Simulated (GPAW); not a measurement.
# Cr K-edge XANES of SrCrO3 (Pm-3m)

What does one-electron theory with a core hole give for the Cr K edge of SrCrO3 (Pm-3m)?

Calculated with GPAW 26.7.0; X-ray absorption from dipole matrix elements to empty bands, plane-wave PAW LDA+U.

### 1. The starting structure

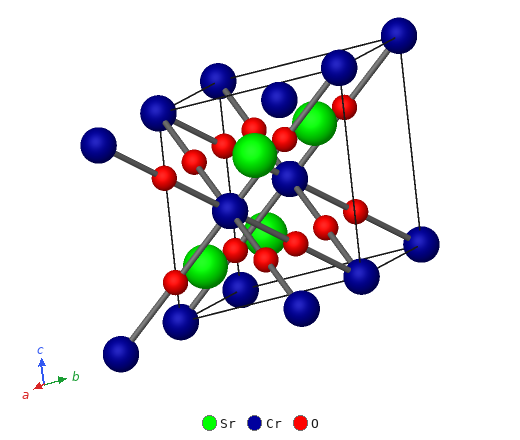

Start, viewed slightly off an axis; strontium green, chromium blue, oxygen red. 2×1×1 cells are drawn. Bonds to atoms that aren't drawn are left out. Some periodic images of atoms are drawn too.

As a file:

```xyz
10
Lattice="3.8932 3.8932 0.0000 0.0000 3.8932 3.8932 3.8932 0.0000 3.8932" Properties=species:S:1:pos:R:3 pbc="T T T"
Sr    1.9466    1.9466    1.9466
Sr    5.8398    5.8398    5.8398
Cr    0.0000    0.0000    0.0000
Cr    3.8932    3.8932    3.8932
O     3.8932    3.8932    1.9466
O     3.8932    3.8932    5.8398
O     3.8932    1.9466    3.8932
O     3.8932    5.8398    3.8932
O     1.9466    3.8932    3.8932
O     5.8398    3.8932    3.8932
```

### 2. Ground state of the crystal

A plain self-consistent run shows whether there is a gap and which moments survive; both decide the set-up of the core-hole run.

Input file scf.py:

```python
import numpy as np
from ase import Atoms
from ase.parallel import parprint, paropen
from gpaw import GPAW, PW, FermiDirac, Mixer, MixerDif, setup_paths
from gpaw.test import gen
setup_paths.insert(0, '.')
gen('Cr', name='nch1s', xcname='LDA', corehole=(1, 0, 0), write_xml=True)
from gpaw.mpi import world
world.barrier()

atoms = Atoms('Sr2Cr2O6',
    cell=[[3.893204, 3.893204, 0],
     [0, 3.893204, 3.893204],
     [3.893204, 0, 3.893204]],
    scaled_positions=[[0.25, 0.25, 0.25],
     [0.75, 0.75, 0.75],
     [0, 0, 0],
     [0.5, 0.5, 0.5],
     [0.75, 0.25, 0.25],
     [0.25, 0.75, 0.75],
     [0.25, 0.25, 0.75],
     [0.75, 0.75, 0.25],
     [0.25, 0.75, 0.25],
     [0.75, 0.25, 0.75]],
    magmoms=[0.0, 0.0, 3.0, -3.0, 0.0, 0.0, 0.0, 0.0, 0.0, 0.0],
    pbc=True)
atoms.calc = calc = GPAW(legacy_gpaw=True, mode=PW(500, force_complex_dtype=True), xc='LDA', setups={'Cr': ':d,3', 2: 'nch1s:d,3'},
    kpts={'size': (6, 6, 6), 'gamma': True}, occupations=FermiDirac(0.05),
    charge=0, mixer=MixerDif(0.05, 8, 50), maxiter=150,
    convergence={'density': 0.0001, 'eigenstates': 1e-6}, txt='scf.txt')
energy = atoms.get_potential_energy() + calc.get_reference_energy()
ef = calc.get_fermi_level()
out = dict(energy=energy, fermi=ef, forces=atoms.get_forces().tolist(), magmoms=atoms.get_magnetic_moments().tolist())
parprint(f'all-electron energy {energy:.4f} eV, Fermi level {ef:.4f} eV')
ev = np.array([[calc.get_eigenvalues(k, s) for k in range(len(calc.get_ibz_k_points()))] for s in range(calc.get_number_of_spins())])
out['homo'], out['lumo'], out['counts'] = ev[ev < ef].max(), ev[ev > ef].min(), sorted(set((ev < ef).sum((0, 2)).tolist()))
out['filled'] = (ev[:, 0] < ef).sum(1).tolist()
import json
with paropen('out.json', 'w') as f:
    json.dump(out, f)
```

Started as:

```bash
> OMP_NUM_THREADS=1 mpirun -n 4 gpaw python scf.py
```

Numbers of over 12 decimals in the logs are rounded to 6 here.

What it wrote:

```text
Input parameters:
  convergence: {density: 0.0001,
                eigenstates: 1e-06}
  kpts: {gamma: True,
         size: (6, 6, 6)}
  maxiter: 150
  mixer: {backend: pulay,
          beta: 0.05,
          method: difference,
          nmaxold: 8,
          weight: 50}
  mode: {ecut: 500.0,
         force_complex_dtype: True,
         name: pw}
  occupations: {fixmagmom: False,
                name: fermi-dirac,
                width: 0.05}
  setups: {2: nch1s:d,3,
           Cr: :d,3}

Initialize ...

[... PAW data sets ...]

Reference energy: -242014.285272  # eV

Spin-polarized calculation.
Initial magnetic moment: 0.000000

[... convergence settings ...]
Symmetries present (total): 48
  [... symmetry matrices ...]

216 k-points: 6 x 6 x 6 Monkhorst-Pack grid + [1/12,1/12,1/12]
16 k-points in the irreducible part of the Brillouin zone
       k-points in crystal coordinates                weights
   0:     0.00000000    0.00000000    0.00000000          1/216
   1:     0.16666667    0.16666667    0.00000000          6/216
   2:     0.16666667    0.16666667    0.16666667          8/216
   3:     0.33333333    0.16666667    0.16666667         12/216
   4:     0.33333333    0.33333333   -0.33333333         12/216
   5:     0.33333333    0.33333333    0.00000000          6/216
   6:     0.33333333    0.33333333    0.16666667         24/216
   7:     0.33333333    0.33333333    0.33333333          8/216
   8:     0.50000000    0.33333333   -0.33333333         24/216
   9:     0.50000000    0.33333333   -0.16666667         12/216
          ...
  15:     0.50000000    0.50000000    0.50000000          4/216

Wave functions: Plane wave expansion
  Cutoff energy: 500.000 eV
  Number of coefficients (min, max): 2970, 3024
  Pulay-stress correction: 0.000000 eV/Ang^3 (de/decut=0.000000)
  Using FFTW library
  Wavefunction extrapolation:
    Improved wavefunction reuse through dual PAW basis

Occupation numbers: Fermi-Dirac:
  width: 0.0500  # eV

Eigensolver
   Davidson(niter=2)

Densities:
  Coarse grid: 30*30*30 grid
  Fine grid: 60*60*60 grid
  Total Charge: 0.000000

Density mixing:
  Method: difference
  Backend: pulay
  Linear mixing parameter: 0.05
  old densities: 8
  Width of damping distribution: 1.1
  Damping of long wavelength oscillations: 50

[... Hamiltonian set-up ...]
Number of atoms: 10
Number of atomic orbitals: 52
Number of bands in calculation: 45
Number of valence electrons: 68
Bands to converge: occupied

... initialized

Initializing position-dependent things.

Density initialized from atomic densities
Creating initial wave functions:
  45 bands from LCAO basis set

                         Sr
                   O
                    O
              O    Cr   O
                  O

                   O
             Sr

       Cr

Atomic positions and initial magnetic moments

Positions:
   0 Sr     1.946602    1.946602    1.946602    ( 0.0000,  0.0000,  0.0000)
   1 Sr     5.839806    5.839806    5.839806    ( 0.0000,  0.0000,  0.0000)
   2 Cr     0.000000    0.000000    0.000000    ( 0.0000,  0.0000,  3.0000)
   3 Cr     3.893204    3.893204    3.893204    ( 0.0000,  0.0000, -3.0000)
   4 O      3.893204    3.893204    1.946602    ( 0.0000,  0.0000,  0.0000)
   5 O      3.893204    3.893204    5.839806    ( 0.0000,  0.0000,  0.0000)
   6 O      3.893204    1.946602    3.893204    ( 0.0000,  0.0000,  0.0000)
   7 O      3.893204    5.839806    3.893204    ( 0.0000,  0.0000,  0.0000)
   8 O      1.946602    3.893204    3.893204    ( 0.0000,  0.0000,  0.0000)
   9 O      5.839806    3.893204    3.893204    ( 0.0000,  0.0000,  0.0000)

Unit cell:
           periodic     x           y           z      points  spacing
  1. axis:    yes    3.893204    3.893204    0.000000    30     0.1498
  2. axis:    yes    0.000000    3.893204    3.893204    30     0.1498
[...]
iter:  14   -77.770994   -2.76  -2.11    +0.0026
iter:  15   -77.779180   -3.67  -2.68    +0.0035
iter:  16   -77.780917c  -4.16  -2.60    +0.0036
iter:  17   -77.780941c  -4.16  -2.63    +0.0026
iter:  18   -77.783151c  -4.39  -2.76    -0.0005
iter:  19   -77.780870c  -4.58  -2.76    +0.0015
iter:  20   -77.780210c  -4.02  -2.87    -0.0005
iter:  21   -77.780414c  -4.67  -3.14    -0.0031
iter:  22   -77.781296c  -4.93  -3.27    +0.0093
[...]
iter:  31   -77.781683c  -5.81  -3.37    +0.0301
iter:  32   -77.781446c  -5.68  -3.40    +0.0300
iter:  33   -77.781392c  -6.02c -3.68    +0.0301
iter:  34   -77.781181c  -5.44  -3.69    +0.0296
iter:  35   -77.781210c  -6.10c -4.16c   +0.0303

Converged after 35 iterations.

Dipole moment: (0.000000, 0.000000, 0.000000) |e|*Ang

Total magnetic moment: (0.000000, 0.000000, 0.030291)
Local magnetic moments:
   0 Sr ( 0.000000,  0.000000, -0.000006)
   1 Sr ( 0.000000,  0.000000, -0.000006)
   2 Cr ( 0.000000,  0.000000,  2.358469)
   3 Cr ( 0.000000,  0.000000, -2.348288)
   4 O  ( 0.000000,  0.000000,  0.002001)
   5 O  ( 0.000000,  0.000000,  0.002001)
   6 O  ( 0.000000,  0.000000,  0.002001)
   7 O  ( 0.000000,  0.000000,  0.002001)
   8 O  ( 0.000000,  0.000000,  0.002001)
   9 O  ( 0.000000,  0.000000,  0.002001)

Energy contributions relative to reference atoms: (reference = -242014.285272)

Kinetic:         -9.927073
Potential:       -2.564107
External:        +0.000000
XC:             -65.230767
Entropy (-ST):   -0.081305
Local:           -0.018610
SIC:             +0.000000
--------------------------
Free energy:    -77.821862
Extrapolated:   -77.781210

Spin contamination: 2.631536 electrons
Showing only first 2 kpts
                      Up                     Down
 Kpt  Band  Eigenvalues  Occupancy  Eigenvalues  Occupancy
  0    32      5.80662    0.23660      5.81260    0.21568
  0    33      5.80663    0.23656      5.81262    0.21564
  0    34      5.80663    0.23656      5.81262    0.21564
  0    35      8.30373    0.00000      8.30276    0.00000

  1    32      5.61785    0.93112      5.62201    0.92560
  1    33      5.61786    0.93112      5.62201    0.92559
  1    34      5.77561    0.36562      5.78156    0.33847
  1    35      8.30633    0.00000      8.30534    0.00000

Fermi level: 5.74805

No gap
No difference between direct/indirect transitions

Forces in eV/Ang:
  0 Sr    0.00000   -0.00000    0.00000
  1 Sr    0.00000   -0.00000   -0.00000
  2 Cr   -0.00000    0.00000    0.00000
  3 Cr   -0.00000    0.00000   -0.00000
  4 O     0.00000    0.00000    0.01028
  5 O     0.00000   -0.00000   -0.01028
  6 O    -0.00000    0.01028   -0.00000
  7 O    -0.00000   -0.01028    0.00000
  8 O     0.01028   -0.00000    0.00000
  9 O    -0.01028    0.00000    0.00000
Scalar-relativistic atomic LDA calculation for Cr (Chromium, Z=24)
Core hole in 1s state (1s occupation: 2.0)
600 radial gridpoints.
|------------------------------------------------|
|------------------------------------------------|
[... the atom generator's iteration count ...]

Energy contributions:
-------------------------
Kinetic:    +1058.194946
XC:           -46.517652
Potential:  -2060.013581
-------------------------
Total:      -1048.336286

state      eigenvalue         ekin         rmax
-----------------------------------------------
1s^2.0 :  -215.532409   281.832301        0.042
2s^2.0 :   -24.450498    50.200966        0.244
2p^6.0 :   -20.590977    48.976202        0.198
3s^2.0 :    -2.702675    10.611740        0.777
3p^6.0 :    -1.666623     9.106914        0.797
3d^5.0 :    -0.114964     4.705858        0.835
4s^1.0 :    -0.154007     0.876944        2.730
4p^0.0 :    -0.039650     0.386907        3.868
-----------------------------------------------
(units: Bohr and Hartree)

Generating PAW setup
Kinetic energy of the core from tauc = 1040.384820
Cutoffs:
rc(s)=2.200
rc(p)=2.300
rc(d)=2.100
rc(vbar)=1.890
rc(comp)=2.100
rc(nct)=2.300

Kinetic energy of the core states: 1033.788711
Charge: 0.0
Core electrons: 18.0
Valence electrons: 6.0
Pseudo-core charge: 1.324209
Shape function alpha=2.268
Pseudo-electron charge 4.718985
state    eigenvalue         norm
--------------------------------
4s(1) :    -0.154007     0.993509
*s    :     0.845993
4p(0) :    -0.039650     0.992526
*p    :     0.960350
3d(5) :    -0.114964     0.480253
*d    :     0.885036
--------------------------------

Diagonalizing with gridspacing h=0.050

state   all-electron     PAW
-------------------------------
4s:      -0.154007    -0.154060
4p:      -0.039650    -0.039593
3d:      -0.114964    -0.115423
*f:                    0.067009
-------------------------------
all-electron energy -242092.0665 eV, Fermi level 5.7481 eV
```

Wall time 43 s (4 MPI ranks of Intel Xeon 6975P-C (Granite Rapids), shared host); peak memory 0.37 GiB; 2.9 min of CPU time.

The mesh shows no gap, so the system is treated as a metal and the core electron is put at the Fermi level (neutral cell).

Site moments (μB): 0.00, 0.00, 2.36, -2.35, 0.00, 0.00, 0.00, 0.00, 0.00, 0.00.

### 3. Cell without a hole, the energy reference

The photon energy needs a difference of total energies, so the cell and mesh of the coming hole run are first run without a hole.

Changes to scf.py since step 2:

```diff
@@ -27,3 +27,3 @@
 atoms.calc = calc = GPAW(legacy_gpaw=True, mode=PW(500, force_complex_dtype=True), xc='LDA', setups={'Cr': ':d,3', 2: 'nch1s:d,3'},
-    kpts={'size': (6, 6, 6), 'gamma': True}, occupations=FermiDirac(0.05),
+    kpts={'size': (6, 6, 6), 'gamma': True}, occupations=FermiDirac(0.1),
     charge=0, mixer=MixerDif(0.05, 8, 50), maxiter=150,
```

What it wrote:

```text
Input parameters:
  convergence: {density: 0.0001,
                eigenstates: 1e-06}
  kpts: {gamma: True,
         size: (6, 6, 6)}
  maxiter: 150
  mixer: {backend: pulay,
          beta: 0.05,
          method: difference,
          nmaxold: 8,
          weight: 50}
  mode: {ecut: 500.0,
         force_complex_dtype: True,
         name: pw}
  occupations: {fixmagmom: False,
                name: fermi-dirac,
[...]
*s    :     0.845993
4p(0) :    -0.039650     0.992526
*p    :     0.960350
3d(5) :    -0.114964     0.480253
*d    :     0.885036
--------------------------------

Diagonalizing with gridspacing h=0.050

state   all-electron     PAW
-------------------------------
4s:      -0.154007    -0.154060
4p:      -0.039650    -0.039593
3d:      -0.114964    -0.115423
*f:                    0.067009
-------------------------------
all-electron energy -242092.0810 eV, Fermi level 5.7808 eV
[key lines of the parts left out:]
Converged after 32 iterations.
Dipole moment: (-0.000000, 0.000000, 0.000000) |e|*Ang
Free energy:    -77.935088
Fermi level: 5.78076
```

It took 39 s on 4 MPI ranks; peak memory 0.37 GiB.

Reference energy: -242092.081 eV with the cores included.

(Part 1 of 3 ends here.)

[Banner, clock and machine lines of the logs are left out without a mark of their own.]

[Logs are printed without paths, hosts, clocks, repeated set-up lines and the standing remarks that a program may print on its own settings, such as how far it seeks lower states.]

[Hosts, paths, dates, database ids (printed as entryN), source tags and the programs' standing remarks are cut or masked in the printed files.]

[Lists of maxima count a maximum above −3 eV only where it reaches 4 % of the highest in the window and stands out from its surroundings by 2 % of it (1.5 % where it reaches 55 %); shoulders and weaker maxima are passed over, and of the rest the first, up to two pre-edge ones and the few strongest are named.]
